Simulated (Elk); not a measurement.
# CsI: the dielectric function

CsI (space group Pm3̄m, No. 221), a = 4.567 Å. The response was computed with PBEsol and spin–orbit coupling in Elk, for independent particles, on a mesh of 10 × 10 × 10 k-points, with Lorentzian lines of 0.20 eV full width, widened afterwards by a Gaussian of 0.41 eV to dampen the ripples of the k-mesh.

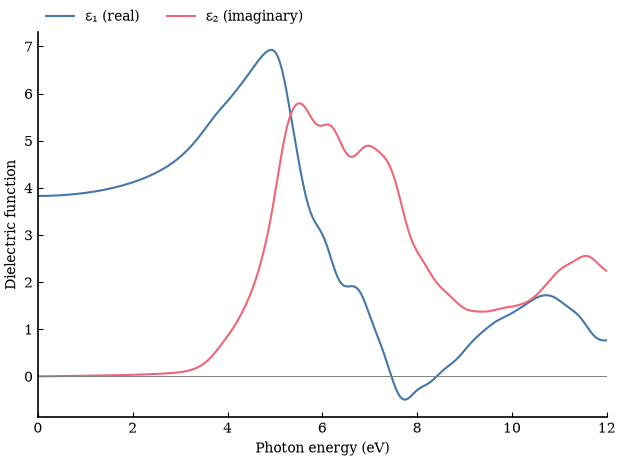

**What refractive index does the plot give for light well below the gap?** √3.83 = 1.96.

**At which photon energy is ε₂ largest?** At 5.5 eV.

Weak waves in the curves can still stem from the k-mesh. The attraction between electron and hole is left out; it would move strength to lower energies. Local fields are left out too. Since PBEsol tends to underestimate gaps, a measured spectrum probably starts at higher energy, and what the run absorbs below the true gap is an error of the functional.

Wall times in the study that this comes from, which may hold more runs than are used here (Elk, PBEsol, LAPW, spin-orbit, CsI, 2 atoms, k-mesh 10×10×10), all on 4 threads of AMD EPYC 7R32 (Zen 2), shared host:

| run | wall time |
| --- | --- |
| SCF | 67 s |
| independent-particle spectrum | 11 s |

Each time is that of one step. Some steps read the files of earlier runs, which need not all be listed here.
